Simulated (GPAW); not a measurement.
# Local fields in the dielectric function of GeS (Pnma)

Aim: the dielectric function of GeS (Pnma), with and without local fields.

Method: PBE and many-body steps on it, plane waves, in GPAW 26.7.0.

### Step 1. The starting structure

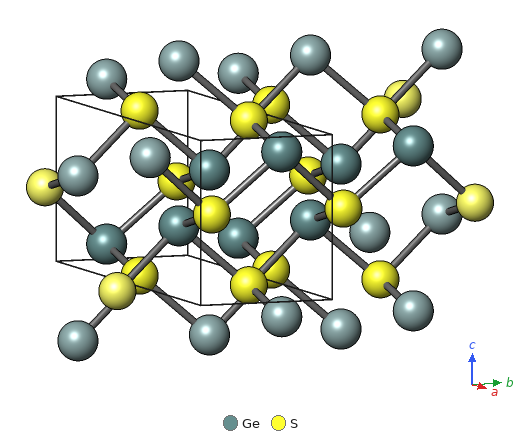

The starting structure, seen slightly off an axis (germanium teal, sulfur yellow). 1×2×1 cells are drawn. Some periodic images of atoms are drawn too.

Coordinates:

```cif
data_structure
_symmetry_space_group_name_H-M 'P 1'
_symmetry_Int_Tables_number 1
_cell_length_a 10.4810
_cell_length_b 3.6460
_cell_length_c 4.2990
_cell_angle_alpha 90.000
_cell_angle_beta 90.000
_cell_angle_gamma 90.000
_cell_volume 164.28
loop_
_atom_site_label
_atom_site_type_symbol
_atom_site_fract_x
_atom_site_fract_y
_atom_site_fract_z
_atom_site_occupancy
Ge1 Ge 0.12210 0.25000 0.12770 1
Ge2 Ge 0.37790 0.75000 0.62770 1
Ge3 Ge 0.62210 0.25000 0.37230 1
Ge4 Ge 0.87790 0.75000 0.87230 1
S5 S 0.84950 0.25000 0.50230 1
S6 S 0.65050 0.75000 0.00230 1
S7 S 0.34950 0.25000 0.99770 1
S8 S 0.15050 0.75000 0.49770 1
```

The cell and positions come from the Crystallography Open Database and are kept as given unless a step says otherwise.

### Step 2. Empty states on the mesh, 2×6×6 mesh, 218 bands

This step: GPAW 26.7.0; DFT, PBE, plane waves, PAW.

The sums over transitions need many empty states on a uniform mesh; this step solves for them.

File run.py:

```python
import json
import numpy as np
from gpaw.mpi import world
from gpaw import GPAW

calc = GPAW('gs.gpw').fixed_density(kpts={'size': (2, 6, 6), 'gamma': True},
    nbands=254,
    convergence={'bands': 218},
    txt='nscf.txt')
calc.write('full.gpw', mode='all')
res = {}
kpts = calc.get_ibz_k_points()
res['kpts'] = kpts
res['eigenvalues'] = [calc.get_eigenvalues(kpt=k) for k in range(len(kpts))]
res['n_electrons'] = calc.get_number_of_electrons()

if world.rank == 0:
    with open('result.json', 'w') as f:
        json.dump(res, f, default=lambda x: x.tolist())
```

The run is started by

```console
mpirun -n 4 gpaw python run.py
```

Numbers of over 12 decimals in the logs are rounded to 6 here.

Output:

```text
Diagonalizing LCAO Hamiltonian
Converting LCAO to pw mode
convergence criteria:
- Maximum integral of absolute [eigenst]ate change: 4e-08 eV^2 / valence electron
maximum number of iterations: 100

SCF iterations
|iter     |     time |      energy | eigst |  dens |
|iter:   1|  |             | +4.16 |       |
|iter:   2|  |             | +2.97 |       |
|iter:   3|  |             | +1.84 |       |
[...]
|iter:  13|  |             | -6.66 |       |
|iter:  14|  |             | -7.17 |       |
|iter:  15|  |             | -7.49c|       |
SCF steps: 15
  __  _  _
 | _ |_)|_||  |
 |__||  | ||/\| - 26.7.0

Input parameters:
  mode=PW(ecut=450.000000),
  convergence={'bands': 218},
  gpts=array([54, 18, 24]),
  kpts=MonkhorstPack(size=(2, 6, 6), gamma=True),
  maxiter=100,
  nbands=254,
  occupations=Occupations(name='fermi-dirac', width=0.001, fixmagmom=False),
  parallel={},
  xc=XC(name='PBE')
# Writing to full.gpw (mode='all')
  [... matrices ...]

timing:  # [seconds]
  Total: 0.154  # ━━━━━━━━━━━━━━━━━━━━━━━━━━━━━━━━━━━━━━━━━━━━━━━━━━━━━━━━━━━
```

Run time: 5 min. Hardware: 4 MPI ranks of Arm Neoverse V2, shared host; peak memory 1.6 GiB.

Numbers from this step:

```
gap                                                           : 1.112 eV
k of the valence top                                          : 0, 0, 0
k of the conduction bottom                                    : 0, 0, 0
least direct gap                                              : 1.112 eV
k points computed                                             : 40
lowest point of the top converged band, above the valence top : 54.7391 eV
```

On this mesh the gap is 1.112 eV.

### Step 3. RPA response

The response function is computed on a frequency grid, with local fields up to the given cutoff.

This step: linear response, RPA, on PBE, plane waves, PAW.

File run.py:

```python
import json
import numpy as np
from gpaw.mpi import world
from gpaw.response.df import DielectricFunction

df = DielectricFunction('full.gpw',
    ecut=50,
    nbands=218,
    eta=0.2,
    frequencies={'type': 'nonlinear', 'domega0': 0.05, 'omega2': 10.0},
    intraband=False,
    txt='df.txt')
res = {'optical': {}, 'eels': []}
for d in 'xyz':
    y0, y = df.get_dielectric_function(direction=d, xc='RPA', filename=None)
    res['optical'][d] = [y0.real, y0.imag, y.real, y.imag]
res['w'] = df.get_frequencies()
for q_c in [[0.5, 0, 0], [1.0, 0, 0], [1.5, 0, 0]]:
    res['eels'].append(df.get_eels_spectrum(q_c=q_c, xc='RPA', filename=None))

if world.rank == 0:
    with open('result.json', 'w') as f:
        json.dump(res, f, default=lambda x: x.tolist())
```

The run is started by

```console
mpirun -n 4 gpaw python run.py
```

Output:

```text
Using integrator: PointIntegrator
NonLinearFrequencyDescriptor(from 0.000 to 72.321 eV, 363 points)
Nonperiodic BCs:  [False False False]
Using integrator: PointIntegrator
NonLinearFrequencyDescriptor(from 0.000 to 72.321 eV, 363 points)
Nonperiodic BCs:  [False False False]

Calculating chi0 body with:
    Ground state adapter containing:
    Number of spins: 1
    Number of kpoints: 72
    Number of irreducible kpoints: 40
    Number of completely occupied states: 20
    Number of partially occupied states: 20
    Occupied states memory: 7.119140625 M / cpu

    Linear response parametrization:
    q_c: [0.0, 0.0, 0.0]
    Number of frequency points: 363
    Planewave cutoff: 50.0
    Number of bands: 218
    Number of planewaves: 133
    Broadening (eta): 0.2
    comm.size: 4
    kncomm.size: 4
    blockcomm.size: 1

    Memory estimate of potentially large arrays:
        chi0_wGG: 97.978317 M / cpu
Integrating chi0 body.

Symmetries of q_c:
    Direct symmetries (Uq -> q): 2
    Indirect symmetries (TUq -> q): 0
In total 2 allowed symmetries.

  [... matrices ...]
40 groups of equivalent kpoints. 44.444444% reduction.

Integral kind: spectral function

Calculating chi0 optical extensions with:
    Ground state adapter containing:
    Number of spins: 1
    Number of kpoints: 72
    Number of irreducible kpoints: 40
    Number of completely occupied states: 20
    Number of partially occupied states: 20
    Occupied states memory: 7.119140625 M / cpu

    Linear response parametrization:
    Number of frequency points: 363
    Planewave cutoff: 50.0
    Number of bands: 218
    Number of planewaves: 133
    Broadening (eta): 0.2
Integrating chi0 head and wings.

Symmetries of q_c:
    Direct symmetries (Uq -> q): 2
    Indirect symmetries (TUq -> q): 0
In total 2 allowed symmetries.

  [... matrices ...]
40 groups of equivalent kpoints. 44.444444% reduction.

Integral kind: spectral function wings

Calculating chi0 body with:
    Ground state adapter containing:
    Number of spins: 1
    Number of kpoints: 72
    Number of irreducible kpoints: 40
    Number of completely occupied states: 20
    Number of partially occupied states: 20
    Occupied states memory: 7.119140625 M / cpu

    Linear response parametrization:
    q_c: [0.5, 0.0, 0.0]
    Number of frequency points: 363
    Planewave cutoff: 50.0
    Number of bands: 218
    Number of planewaves: 136
    Broadening (eta): 0.2
    comm.size: 4
    kncomm.size: 4
    blockcomm.size: 1

    Memory estimate of potentially large arrays:
        chi0_wGG: 102.4482421875 M / cpu
Integrating chi0 body.

Symmetries of q_c:
    Direct symmetries (Uq -> q): 2
    Indirect symmetries (TUq -> q): 0
In total 2 allowed symmetries.

  [... matrices ...]
40 groups of equivalent kpoints. 44.444444% reduction.

Integral kind: spectral function

[... 2 further calls ...]
```

Wall time 83 s (4 MPI ranks); peak memory 2.3 GiB.

This step gave:

| Quantity | Value |
| --- | --- |
| ε at zero frequency | 13.57 |
| the same without local fields | 15.19 |

The static value is 13.57.

The ε₂ has structure finer than the step of the table below, so its rows give means over 5 eV, whole bins alone (the curve runs from 0 to 39.8 eV). Peaks (eV: height): xx, no local fields 2.0: 21.4, 4.2: 17.1; xx, local fields 2.2: 20.3; yy, no local fields 4.2: 19.0; yy, local fields 4.0: 17.2; zz, no local fields 3.8: 19.5.

RPA, broadening 0.2 eV. ε₂ against photon energy; means over each step:

```
photon energy (eV)  xx, no local fields  xx, local fields  yy, no local fields  yy, local fields  zz, no local fields  zz, local fields
                 5                 11.1              9.13                 12.2              11.0                 11.2              9.64
                10                 2.55              2.49                 2.24              2.06                 2.59              2.27
                15                0.600             0.828                0.574             0.627                0.622             0.843
                20                0.198             0.333                0.187             0.311                0.190             0.330
                25               0.0716             0.152               0.0659             0.142               0.0700             0.155
                30               0.0339            0.0762               0.0341            0.0775               0.0348            0.0801
                35               0.0205            0.0389               0.0192            0.0392               0.0192            0.0367
```

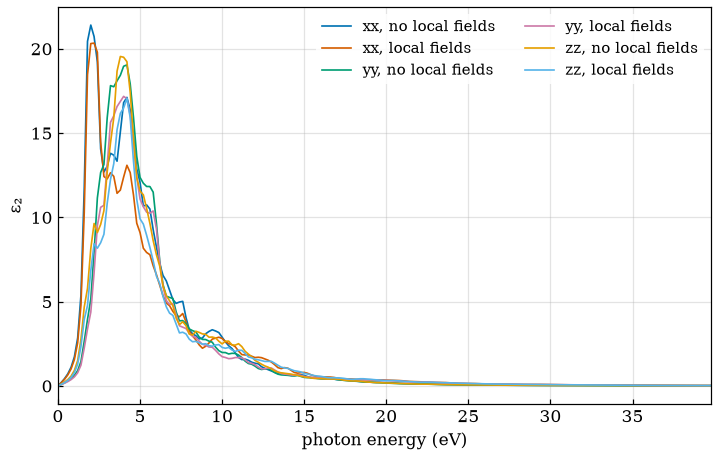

ε₂ against photon energy.

Optical limit, local fields. Loss function against energy loss; read off at these points:

```
energy loss (eV)      xx      yy      zz
             0.0       0       0       0
             2.0  0.0314  0.0141  0.0240
             4.0  0.0754  0.0540  0.0551
             6.0   0.134  0.0850   0.125
             8.0   0.225   0.199   0.273
            10.0   0.319   0.337   0.390
            12.0   0.472   0.473   0.514
            14.0   0.629   0.918   0.714
            16.0    1.39    1.91    1.43
            18.0    2.48    2.54    2.50
            18.6    2.64    2.36    2.25
            20.0    2.37    2.17    2.43
            22.0    1.90    1.42    1.63
            24.0    1.13   0.852   0.967
            26.0   0.518   0.428   0.493
            28.0   0.330   0.288   0.325
            30.0   0.214   0.194   0.209
            32.0   0.136   0.137   0.139
            34.0  0.0982  0.0880  0.0932
            36.0  0.0676  0.0637  0.0572
            38.0  0.0416  0.0371  0.0364
```

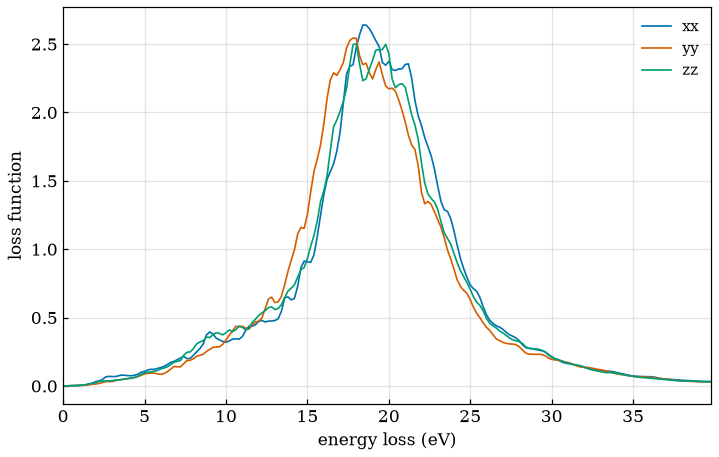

Loss function, plotted against energy loss.

RPA, local fields; q along the first reciprocal vector. Table of -Im 1/eps(q) by energy loss; read off at these points:

```
energy loss (eV)  q = 0.300 1/A  q = 0.899 1/A
             0.0              0              0
             2.0         0.0198         0.0167
             4.0         0.0654         0.0860
             6.0          0.112          0.107
             8.0          0.295          0.156
            10.0          0.317          0.209
            12.0          0.422          0.282
            14.0          0.618          0.359
            16.0           1.24          0.497
            18.0           2.54          0.970
            19.0           2.58           1.23
            20.0           2.33           1.58
            22.0           1.78           2.17
            24.0           1.01           1.84
            26.0          0.498           1.05
            28.0          0.316          0.515
            30.0          0.188          0.299
            32.0          0.109          0.155
            34.0         0.0649          0.108
            36.0         0.0417         0.0744
            38.0         0.0315         0.0551
```

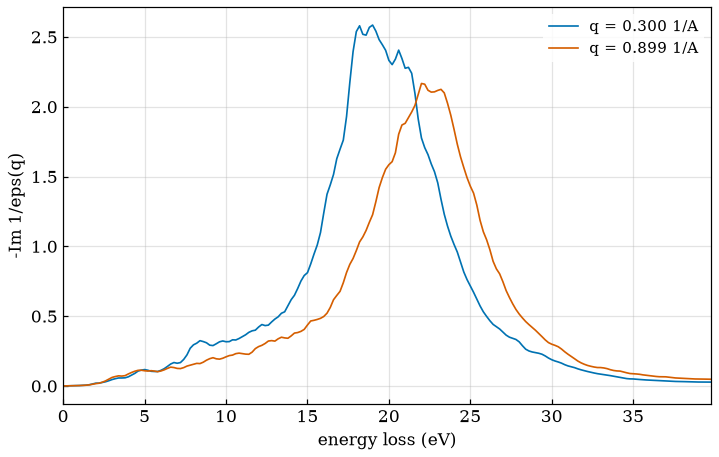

-Im 1/eps(q) against energy loss.

### Step 4. ALDA response

This step: linear response, ALDA, on PBE, plane waves, PAW.

run.py: that of step 3 with these lines changed.

```diff
@@ -14,7 +14,7 @@
 for d in 'xyz':
-    y0, y = df.get_dielectric_function(direction=d, xc='RPA', filename=None)
+    y0, y = df.get_dielectric_function(direction=d, xc='ALDA', filename=None)
     res['optical'][d] = [y0.real, y0.imag, y.real, y.imag]
 res['w'] = df.get_frequencies()
-for q_c in [[0.5, 0, 0], [1.0, 0, 0], [1.5, 0, 0]]:
-    res['eels'].append(df.get_eels_spectrum(q_c=q_c, xc='RPA', filename=None))
+for q_c in [[1.5, 0, 0]]:
+    res['eels'].append(df.get_eels_spectrum(q_c=q_c, xc='ALDA', filename=None))
```

The run is started by

```console
mpirun -n 4 gpaw python run.py
```

Output:

```text
Using integrator: PointIntegrator
NonLinearFrequencyDescriptor(from 0.000 to 72.321 eV, 363 points)
Nonperiodic BCs:  [False False False]
Using integrator: PointIntegrator
NonLinearFrequencyDescriptor(from 0.000 to 72.321 eV, 363 points)
Nonperiodic BCs:  [False False False]

Calculating chi0 body with:
    Ground state adapter containing:
    Number of spins: 1
    Number of kpoints: 72
    Number of irreducible kpoints: 40
    Number of completely occupied states: 20
    Number of partially occupied states: 20
    Occupied states memory: 7.119140625 M / cpu

    Linear response parametrization:
    q_c: [0.0, 0.0, 0.0]
    Number of frequency points: 363
    Planewave cutoff: 50.0
    Number of bands: 218
    Number of planewaves: 133
    Broadening (eta): 0.2
    comm.size: 4
    kncomm.size: 4
    blockcomm.size: 1

    Memory estimate of potentially large arrays:
        chi0_wGG: 97.978317 M / cpu
Integrating chi0 body.

Symmetries of q_c:
    Direct symmetries (Uq -> q): 2
    Indirect symmetries (TUq -> q): 0
In total 2 allowed symmetries.

  [... matrices ...]
40 groups of equivalent kpoints. 44.444444% reduction.

Integral kind: spectral function

Calculating chi0 optical extensions with:
    Ground state adapter containing:
    Number of spins: 1
    Number of kpoints: 72
    Number of irreducible kpoints: 40
    Number of completely occupied states: 20
    Number of partially occupied states: 20
    Occupied states memory: 7.119140625 M / cpu

    Linear response parametrization:
    Number of frequency points: 363
    Planewave cutoff: 50.0
    Number of bands: 218
    Number of planewaves: 133
    Broadening (eta): 0.2
Integrating chi0 head and wings.

Symmetries of q_c:
    Direct symmetries (Uq -> q): 2
    Indirect symmetries (TUq -> q): 0
[...]
RSHE of atom 2
      (l,m)   max weight  avg weight  included
[...]
[... further lines of this kind ...]
      In total: 1.000000 of the surface norm square is covered on average
      In total: 1.000000 of the surface norm square could be covered on average

[...]
(4,-2)  0.00000000  0.00000000  yes
      (4,-1)  0.00000000  0.00000000  yes
[...]
[... further lines of this kind ...]
[...]
Calculating ALDA kernel
Calculating f(G)
    Calculating PAW corrections

[...]
Calculating ALDA kernel
Calculating f(G)
    Calculating PAW corrections

[...]
[... matrices ...]

Calculating chi0 body with:
    Ground state adapter containing:
    Number of spins: 1
    Number of kpoints: 72
    Number of irreducible kpoints: 40
    Number of completely occupied states: 20
    Number of partially occupied states: 20
    Occupied states memory: 7.119140625 M / cpu

    Linear response parametrization:
    q_c: [1.5, 0.0, 0.0]
    Number of frequency points: 363
    Planewave cutoff: 50.0
    Number of bands: 218
    Number of planewaves: 136
    Broadening (eta): 0.2
    comm.size: 4
    kncomm.size: 4
    blockcomm.size: 1

    Memory estimate of potentially large arrays:
        chi0_wGG: 102.4482421875 M / cpu
Integrating chi0 body.

Symmetries of q_c:
    Direct symmetries (Uq -> q): 2
    Indirect symmetries (TUq -> q): 0
In total 2 allowed symmetries.

  [... matrices ...]
40 groups of equivalent kpoints. 44.444444% reduction.

Integral kind: spectral function

Calculating ALDA kernel
Calculating f(G)
    Calculating PAW corrections

[...]
RSHE of atom 6
      (l,m)   max weight  avg weight  included
      In total: 1.000000 of the surface norm square is covered on average
      In total: 1.000000 of the surface norm square could be covered on average

    RSHE of atom 7
      (l,m)   max weight  avg weight  included
      In total: 1.000000 of the surface norm square is covered on average
      In total: 1.000000 of the surface norm square could be covered on average
```

Elapsed: 65 s, on 4 MPI ranks; peak memory 2.3 GiB.

Numbers from this step:

```
ε at zero frequency           : 14.21
the same without local fields : 15.19
```

The static value is 14.21.

### Step 5. RPA response, local-field cutoff (2×6×6 mesh, 218 bands, screening to 15 eV, broadening 0.2 eV)

This step: linear response, RPA, on PBE, plane waves, PAW.

run.py: that of step 4 with these lines changed.

```diff
@@ -6,3 +6,3 @@
 df = DielectricFunction('full.gpw',
-    ecut=50,
+    ecut=15,
     nbands=218,
@@ -14,3 +14,3 @@
 for d in 'xyz':
-    y0, y = df.get_dielectric_function(direction=d, xc='ALDA', filename=None)
+    y0, y = df.get_dielectric_function(direction=d, xc='RPA', filename=None)
     res['optical'][d] = [y0.real, y0.imag, y.real, y.imag]
@@ -18,3 +18,3 @@
 for q_c in [[1.5, 0, 0]]:
-    res['eels'].append(df.get_eels_spectrum(q_c=q_c, xc='ALDA', filename=None))
+    res['eels'].append(df.get_eels_spectrum(q_c=q_c, xc='RPA', filename=None))
```

The run is started by

```console
mpirun -n 4 gpaw python run.py
```

Output:

```text
Using integrator: PointIntegrator
NonLinearFrequencyDescriptor(from 0.000 to 72.321 eV, 363 points)
Nonperiodic BCs:  [False False False]
Using integrator: PointIntegrator
NonLinearFrequencyDescriptor(from 0.000 to 72.321 eV, 363 points)
Nonperiodic BCs:  [False False False]

Calculating chi0 body with:
    Ground state adapter containing:
    Number of spins: 1
    Number of kpoints: 72
    Number of irreducible kpoints: 40
    Number of completely occupied states: 20
    Number of partially occupied states: 20
    Occupied states memory: 7.119140625 M / cpu

    Linear response parametrization:
    q_c: [0.0, 0.0, 0.0]
    Number of frequency points: 363
    Planewave cutoff: 15.0
    Number of bands: 218
    Number of planewaves: 23
    Broadening (eta): 0.2
    comm.size: 4
    kncomm.size: 4
    blockcomm.size: 1

    Memory estimate of potentially large arrays:
        chi0_wGG: 2.930099 M / cpu
Integrating chi0 body.

Symmetries of q_c:
    Direct symmetries (Uq -> q): 2
    Indirect symmetries (TUq -> q): 0
In total 2 allowed symmetries.

  [... matrices ...]
40 groups of equivalent kpoints. 44.444444% reduction.

Integral kind: spectral function

Calculating chi0 optical extensions with:
    Ground state adapter containing:
    Number of spins: 1
    Number of kpoints: 72
    Number of irreducible kpoints: 40
    Number of completely occupied states: 20
    Number of partially occupied states: 20
    Occupied states memory: 7.119140625 M / cpu

    Linear response parametrization:
    Number of frequency points: 363
    Planewave cutoff: 15.0
    Number of bands: 218
    Number of planewaves: 23
    Broadening (eta): 0.2
Integrating chi0 head and wings.

Symmetries of q_c:
    Direct symmetries (Uq -> q): 2
    Indirect symmetries (TUq -> q): 0
In total 2 allowed symmetries.

  [... matrices ...]
40 groups of equivalent kpoints. 44.444444% reduction.

Integral kind: spectral function wings

Calculating chi0 body with:
    Ground state adapter containing:
    Number of spins: 1
    Number of kpoints: 72
    Number of irreducible kpoints: 40
    Number of completely occupied states: 20
    Number of partially occupied states: 20
    Occupied states memory: 7.119140625 M / cpu

    Linear response parametrization:
    q_c: [1.5, 0.0, 0.0]
    Number of frequency points: 363
    Planewave cutoff: 15.0
    Number of bands: 218
    Number of planewaves: 22
    Broadening (eta): 0.2
    comm.size: 4
    kncomm.size: 4
    blockcomm.size: 1

    Memory estimate of potentially large arrays:
        chi0_wGG: 2.680847 M / cpu
Integrating chi0 body.

Symmetries of q_c:
    Direct symmetries (Uq -> q): 2
    Indirect symmetries (TUq -> q): 0
In total 2 allowed symmetries.

  [... matrices ...]
40 groups of equivalent kpoints. 44.444444% reduction.

Integral kind: spectral function
```

The job ended after 48 s (4 MPI ranks; peak memory 1.5 GiB; 3.2 min of CPU time).

This step gave:

* ε at zero frequency: 14.70
* the same without local fields: 15.19

The static value is 14.70.

(Continued in part 2 of 2.)

[Paths, hosts, dates, memory and timing lines, banners, echoed tables and standing remarks are left out of the program output.]

[Logs are printed without paths, hosts, clocks, repeated set-up lines and the standing remarks that a program may print on its own settings, such as how far it seeks lower states.]

[Runs of the session that timed out or met a known fault of the program may be left out.]

[Hosts, paths, dates, database ids (printed as entryN), source tags and the programs' standing remarks are cut or masked in the printed files.]
